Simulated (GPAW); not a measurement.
# X-ray absorption near the L₃ edge of Ti: what the core hole does

Titanium (Ti) in the hexagonal space group P6₃/mmc; a = 2.950 Å and c = 4.680 Å. The absorbing Ti atom has 12 Ti at 2.89 to 2.95 Å as nearest neighbours. The Ti L₃ edge was computed with LDA in GPAW, from dipole transitions into the empty bands. The lines are broadened by a Gaussian of 0.9 eV full width that widens to 3.5 eV at 25 eV.

Both curves are for the same site and scaled to the same mean over the first 20 eV, so a change of the whole doesn't show. Each counts energy from its own Fermi level.

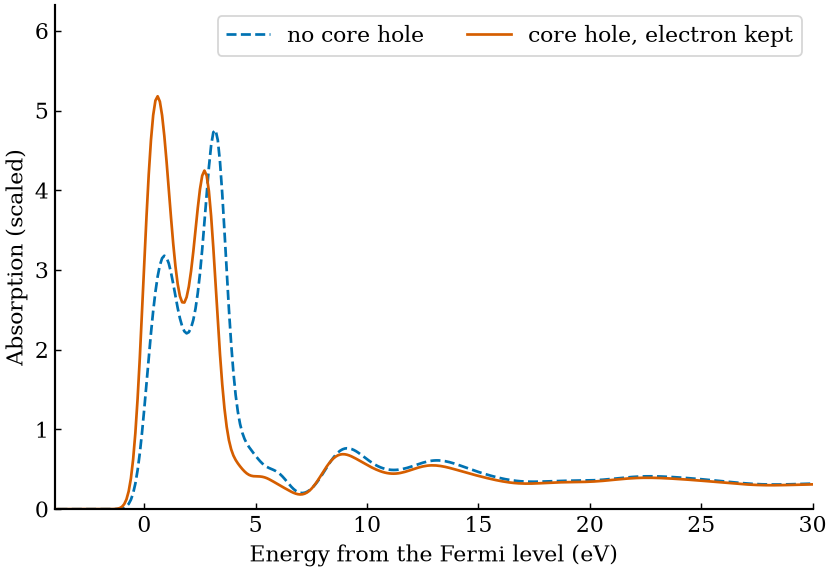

Point by point the curves differ by up to 47 % of the greatest height. The L₂ edge, which follows at higher energy, isn't included. The coupling between the 2p hole and the 3d electrons, which reshapes the L edges of such metals, is left out. The holes repeat every 5.5 Å, close enough that they may still act on each other. At the upper end the intensity may be too low, as the partial waves used there are incomplete.

Measured cost of the runs behind these results (GPAW, LDA, Ti, cutoff 430 eV), all on 4 MPI ranks of Intel Xeon 6975P-C (Granite Rapids), shared host:

| run | atoms | k-mesh | spectrum's k-mesh | empty bands | core hole | wall time |
| --- | --- | --- | --- | --- | --- | --- |
| SCF | 2 | 10×10×5 | – | – | – | 6.3 s |
| core-level spectrum | 2 | 13×13×7 | 11×11×6 | 34 | – | 21 s |
| core-level spectrum | 8 | 5×5×5 | 6×6×6 | 127 | XCH | 4.1 min |
